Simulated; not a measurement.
**GeHO (quartet): wave-function methods side by side at scale of all distances = 1.529, cc-pVDZ**

Aim: climb from Hartree-Fock through coupled cluster and multireference methods for GeHO (quartet) at one geometry and basis, and see what each rung misses.

Computed with an electronic-structure code, Gaussian basis. Level: cc-pVDZ, core rule «outside noble gas», up to 15 orbitals frozen.

Plan: UHF; CCSD(T) on ROHF; CCSD(T) on UHF; BCCD(T) on ROHF; CISD; CCSDT(Q) on ROHF; CCSDT(Q) on UHF; CASSCF and MRCISD+Q, 5 electrons in 5 orbitals; CASSCF and NEVPT2, 5 electrons in 5 orbitals; CASSCF and MRCISD+Q, 11 electrons in 9 orbitals; CASSCF and NEVPT2, 11 electrons in 9 orbitals.

31 further runs of the same task are left out: 2 for a known fault of the program, 23 that didn't finish, 6 set aside as unsound or not needed.

### 1 The geometry

The geometry derives from a PBE0/def2-TZVP stationary point (not a proven minimum). All distances are scaled together. No spin-orbit coupling is included. The filled d shell of Ge may be among the frozen orbitals whatever the setting's name suggests; the logs give the count.

3 atoms, charge 0, spin multiplicity 4.

Atoms are counted from 1 here; the program's logs count them from 0.

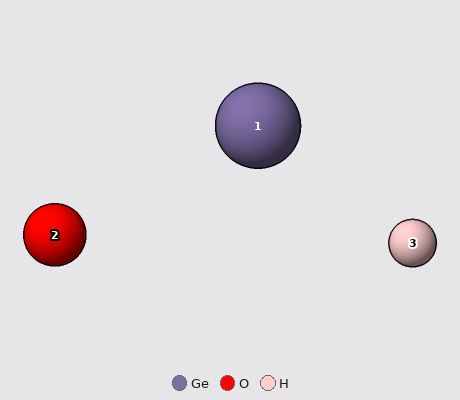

The structure; germanium purple, oxygen red, hydrogen pink; atoms are numbered from 1 in the order of the file.

In the tables R marks a restricted open-shell determinant and U an unrestricted one; 'pair' is the active space of 5 electrons in 5 orbitals; 'valence' is the active space of 11 electrons in 9 orbitals; energies count from the table's Hartree-Fock row.

### 2 UHF

Input file in.yaml:

```yaml
crystal:
  periodic: [false, false, false]
  atoms:
    - {symbol: Ge, position_ang: [0.000000, -0.057399, 0.492331]}
    - {symbol: O, position_ang: [0.000000, 0.131763, -2.337781]}
    - {symbol: H, position_ang: [0.000000, 2.045101, 1.627253]}
basis:
  gaussian: {orbitals: cc-pVDZ}
magnetization: {spin_polarized: true, initial_magnetization: 3}
hamiltonian: {xc: hf}
output: {orbitals: {seedname: orbitals}}
```

Started as:

```
$ dft run in.yaml --threads 1 --pin off --events-out ev --progress --plain --max-ram 2393MiB
```

Log (excerpt; [...] marks lines left out):

```text
Functional definition: HF
  name "HF"
  cite "Fock, Z. Phys. 61, 126 (1930) doi:10.1007/BF01340294"
  parent pbe
[...]
502 factors; integrals over basis functions are off by at most 1.1e-3 eV
[...]
mean field -58520.83015377 eV, -2150.6008413077 hartree, gradient 2.1e-6 eV, S^2 4.306965; 10 other end points of the search recorded, 0 dependent functions left out
reference -58520.83015377 eV, -2150.6008413077 hartree; 22, 19 occupied and 24, 27 virtual orbitals, 502 factors
Total energy: -58520.83015377 eV, -2150.6008413077 hartree
```

Run time: 9 s. Hardware: 1 thread of Arm Neoverse V1, shared host.

From the report: ⟨S²⟩ of the determinant 4.307 (pure quartet: 3.75). The determinant is far from a pure spin state, so its energy mixes those of several spin states (harmless only where they are near-degenerate, as at dissociation).

### 3 CCSD(T) on ROHF

in.yaml, as its differences from that of step 2:

```diff
@@ -8,4 +8,3 @@
   gaussian: {orbitals: cc-pVDZ}
-magnetization: {spin_polarized: true, initial_magnetization: 3}
-hamiltonian: {xc: hf}
-output: {orbitals: {seedname: orbitals}}
+magnetization: {spin_polarized: false, initial_magnetization: 3}
+correlation: {method: ccsd_t, electrons: outside_noble_gas}
```

Launched as before.

Log (excerpt; [...] marks lines left out):

```text
Functional definition: HF
  name "HF"
  cite "Fock, Z. Phys. 61, 126 (1930) doi:10.1007/BF01340294"
  parent pbe
[...]
502 factors; integrals over basis functions are off by at most 1.1e-3 eV
[...]
mean field -58520.27790271 eV, -2150.5805464555 hartree, gradient 4.9e-6 eV, S^2 3.750000; 30 other end points of the search recorded, 0 dependent functions left out
[...]
determinant -58520.27790271 eV, -2150.5805464555 hartree, with singles and doubles -58526.32294330 eV, -2150.8026975998 hartree
determinant -58520.12190127 eV, -2150.5748135083 hartree, with singles and doubles -58526.17812814 eV, -2150.7973757407 hartree
determinant -58520.11354361 eV, -2150.5745063702 hartree, with singles and doubles -58526.15634859 eV, -2150.7965753570 hartree
determinant -58519.85272752 eV, -2150.5649215554 hartree, with singles and doubles -58525.90101691 eV, -2150.7871920908 hartree
[...]
determinant -58519.85272752 eV, -2150.5649215554 hartree, with singles and doubles -58525.90439155 eV, -2150.7873161066 hartree
determinant -58519.85152770 eV, -2150.5648774631 hartree, with singles and doubles -58525.91031179 eV, -2150.7875336716 hartree
determinant -58519.81907885 eV, -2150.5636849899 hartree, with singles and doubles -58525.85896314 eV, -2150.7856466433 hartree
unrestricted determinant -58520.83015377 eV, -2150.6008413077 hartree, S^2 4.3070
15 core orbitals not correlated: weight in the atoms' cores, before any rotation towards them, 1.000 or more for the frozen orbitals, at most 0.000 for the correlated occupied ones
reference -58520.27790271 eV, -2150.5805464555 hartree; 7, 4 occupied and 24, 27 virtual orbitals, 502 factors
second order -4.67666851 eV of doubles, -0.15336942 eV of singles
cycle   1  -6.04936467 eV  change    3.0e-6 eV  update   4.8e-6
perturbative correction -0.12203469 eV, -0.0044846922 hartree
Total energy: -58526.44930207 eV, -2150.8073411991 hartree
```

It took 41 s on 1 thread of Arm Neoverse V1, shared host.

From the report: correlation -6.1714 eV; T1 0.035; largest double amplitude 0.19.

### 4 CCSD(T) on UHF

in.yaml, as its differences from that of step 3:

```diff
@@ -8,3 +8,3 @@
   gaussian: {orbitals: cc-pVDZ}
-magnetization: {spin_polarized: false, initial_magnetization: 3}
+magnetization: {spin_polarized: true, initial_magnetization: 3}
 correlation: {method: ccsd_t, electrons: outside_noble_gas}
```

Launched as before.

Log (excerpt; [...] marks lines left out):

```text
Functional definition: HF
  name "HF"
  cite "Fock, Z. Phys. 61, 126 (1930) doi:10.1007/BF01340294"
  parent pbe
[...]
502 factors; integrals over basis functions are off by at most 1.1e-3 eV
[...]
mean field -58520.83015377 eV, -2150.6008413077 hartree, gradient 2.0e-6 eV, S^2 4.306965; 51 other end points of the search recorded, 0 dependent functions left out
determinant -58520.83015377 eV, -2150.6008413077 hartree, with singles and doubles -58526.28473354 eV, -2150.8012934169 hartree
determinant -58520.67892595 eV, -2150.5952837877 hartree, with singles and doubles -58526.15174338 eV, -2150.7964061188 hartree
determinant -58520.66138956 eV, -2150.5946393372 hartree, with singles and doubles -58526.25068417 eV, -2150.8000421258 hartree
determinant -58520.50721798 eV, -2150.5889736364 hartree, with singles and doubles -58526.12319604 eV, -2150.7953570234 hartree
[...]
determinant -58520.23424032 eV, -2150.5789418924 hartree, with singles and doubles -58525.87126364 eV, -2150.7860986785 hartree
determinant -58520.08217822 eV, -2150.5733537131 hartree, with singles and doubles -58525.91554863 eV, -2150.7877261218 hartree
determinant -58520.07586464 eV, -2150.5731216933 hartree, with singles and doubles -58525.90937929 eV, -2150.7874994026 hartree
determinant -58520.03725119 eV, -2150.5717026752 hartree, with singles and doubles -58525.86277754 eV, -2150.7857868201 hartree
15 core orbitals not correlated: weight in the atoms' cores, before any rotation towards them, 1.000 or more for the frozen orbitals, at most 0.000 for the correlated occupied ones
reference -58520.66138955 eV, -2150.5946393372 hartree; 7, 4 occupied and 24, 27 virtual orbitals, 502 factors
second order -4.16003003 eV of doubles, -0.00000000 eV of singles
cycle   1  -5.62990655 eV  change    8.4e-7 eV  update   4.8e-6
perturbative correction -0.14157219 eV, -0.0052026822 hartree
Total energy: -58526.43286830 eV, -2150.8067372690 hartree
```

Wall time 43 s (1 thread of Arm Neoverse V1, shared host).

From the report: ⟨S²⟩ of the determinant 4.244 (pure quartet: 3.75); correlation -5.7715 eV; T1 0.085; largest double amplitude 0.21.

### 5 BCCD(T) on ROHF

in.yaml, as its differences from that of step 4:

```diff
@@ -8,3 +8,3 @@
   gaussian: {orbitals: cc-pVDZ}
-magnetization: {spin_polarized: true, initial_magnetization: 3}
-correlation: {method: ccsd_t, electrons: outside_noble_gas}
+magnetization: {spin_polarized: false, initial_magnetization: 3}
+correlation: {method: bccd_t, electrons: outside_noble_gas}
```

Launched as before.

Log (excerpt; [...] marks lines left out):

```text
Functional definition: HF
  name "HF"
  cite "Fock, Z. Phys. 61, 126 (1930) doi:10.1007/BF01340294"
  parent pbe
[...]
502 factors; integrals over basis functions are off by at most 1.1e-3 eV
[...]
mean field -58520.27790271 eV, -2150.5805464555 hartree, gradient 4.9e-6 eV, S^2 3.750000; 30 other end points of the search recorded, 0 dependent functions left out
[...]
determinant -58520.27790271 eV, -2150.5805464555 hartree, with singles and doubles -58526.32294330 eV, -2150.8026975998 hartree
determinant -58520.12190127 eV, -2150.5748135083 hartree, with singles and doubles -58526.17812814 eV, -2150.7973757407 hartree
determinant -58520.11354361 eV, -2150.5745063702 hartree, with singles and doubles -58526.15634859 eV, -2150.7965753570 hartree
determinant -58519.85272752 eV, -2150.5649215554 hartree, with singles and doubles -58525.90101691 eV, -2150.7871920908 hartree
[...]
determinant -58519.85272752 eV, -2150.5649215554 hartree, with singles and doubles -58525.90439155 eV, -2150.7873161066 hartree
determinant -58519.85152770 eV, -2150.5648774631 hartree, with singles and doubles -58525.91031179 eV, -2150.7875336716 hartree
determinant -58519.81907885 eV, -2150.5636849899 hartree, with singles and doubles -58525.85896314 eV, -2150.7856466433 hartree
unrestricted determinant -58520.83015377 eV, -2150.6008413077 hartree, S^2 4.3070
15 core orbitals not correlated: weight in the atoms' cores, before any rotation towards them, 1.000 or more for the frozen orbitals, at most 0.000 for the correlated occupied ones
reference -58520.27790271 eV, -2150.5805464555 hartree; 7, 4 occupied and 24, 27 virtual orbitals, 502 factors
second order -4.67666851 eV of doubles, -0.15336942 eV of singles
cycle   1  -6.04908512 eV  change    2.8e-4 eV  update   1.8e-2
[...]
cycle  21  -6.04261565 eV  change    5.1e-6 eV  update   1.2e-5
perturbative correction -0.12576594 eV, -0.0046218131 hartree
Total energy: -58526.44628430 eV, -2150.8072302980 hartree
```

Run time: 40 s. Hardware: 1 thread of Arm Neoverse V1, shared host.

From the report: correlation -6.1684 eV; largest double amplitude 0.19.

### 6 CISD

in.yaml, as its differences from that of step 5:

```diff
@@ -9,2 +9,2 @@
 magnetization: {spin_polarized: false, initial_magnetization: 3}
-correlation: {method: bccd_t, electrons: outside_noble_gas}
+correlation: {active_space: {ras: {orbitals: [4, 3, 24], electrons: 11, max_holes: 2, max_particles: 2}, fixed_orbitals: true}}
```

Same command.

Log (excerpt; [...] marks lines left out):

```text
Functional definition: HF
  name "HF"
  cite "Fock, Z. Phys. 61, 126 (1930) doi:10.1007/BF01340294"
  parent pbe
[...]
502 factors; integrals over basis functions are off by at most 1.1e-3 eV
[...]
mean field -58520.27790271 eV, -2150.5805464555 hartree, gradient 4.9e-6 eV, S^2 3.750000; 22 other end points of the search recorded, 0 dependent functions left out
reference -58520.27790271 eV, -2150.5805464555 hartree; 22, 19 occupied and 24, 27 virtual orbitals, 502 factors
state -58525.80890205 eV, -2150.7838069322 hartree
Total energy: -58525.80890205 eV, -2150.7838069322 hartree
```

It took 10 s on 1 thread of Arm Neoverse V1, shared host.

From the report: 63,151 determinants.

### 7 CCSDT(Q) on ROHF

in.yaml, as its differences from that of step 6:

```diff
@@ -9,2 +9,2 @@
 magnetization: {spin_polarized: false, initial_magnetization: 3}
-correlation: {active_space: {ras: {orbitals: [4, 3, 24], electrons: 11, max_holes: 2, max_particles: 2}, fixed_orbitals: true}}
+correlation: {method: ccsdt_q, electrons: outside_noble_gas}
```

Launched as before.

Log (excerpt; [...] marks lines left out):

```text
Functional definition: HF
  name "HF"
  cite "Fock, Z. Phys. 61, 126 (1930) doi:10.1007/BF01340294"
  parent pbe
[...]
822 factors; integrals over basis functions are off by at most 1.8e-7 eV
[...]
mean field -58520.27796977 eV, -2150.5805489198 hartree, gradient 6.9e-6 eV, S^2 3.750000; 30 other end points of the search recorded, 0 dependent functions left out
[...]
determinant -58520.27796977 eV, -2150.5805489198 hartree, with singles and doubles -58526.32302549 eV, -2150.8027006201 hartree
determinant -58520.12196646 eV, -2150.5748159040 hartree, with singles and doubles -58526.17820627 eV, -2150.7973786120 hartree
determinant -58520.11361013 eV, -2150.5745088145 hartree, with singles and doubles -58526.15642930 eV, -2150.7965783233 hartree
determinant -58519.85279725 eV, -2150.5649241181 hartree, with singles and doubles -58525.90110358 eV, -2150.7871952758 hartree
[...]
determinant -58519.85279725 eV, -2150.5649241181 hartree, with singles and doubles -58525.90447935 eV, -2150.7873193334 hartree
determinant -58519.85160286 eV, -2150.5648802250 hartree, with singles and doubles -58525.91040292 eV, -2150.7875370204 hartree
determinant -58519.81915114 eV, -2150.5636876464 hartree, with singles and doubles -58525.85905174 eV, -2150.7856498994 hartree
unrestricted determinant -58520.83021380 eV, -2150.6008435136 hartree, S^2 4.3070
15 core orbitals not correlated: weight in the atoms' cores, before any rotation towards them, 1.000 or more for the frozen orbitals, at most 0.000 for the correlated occupied ones
reference -58520.27796977 eV, -2150.5805489198 hartree; 7, 4 occupied and 24, 27 virtual orbitals, 822 factors
second order -4.67671453 eV of doubles, -0.15336760 eV of singles
cycle   1  -5.62304679 eV  change   -7.9e-1 eV  update   9.2e-2
[...]
cycle  78  -6.21860795 eV  change    8.2e-8 eV  update   1.0e-6
perturbative correction -0.01058185 eV, -0.0003888758 hartree
Total energy: -58526.50715957 eV, -2150.8094674228 hartree
```

It took 81 s on 1 thread of Arm Neoverse V1, shared host; peak memory 0.31 GiB.

From the report: correlation -6.2292 eV; T1 0.047; largest double amplitude 0.23.

(Part 1 of 2 ends here.)
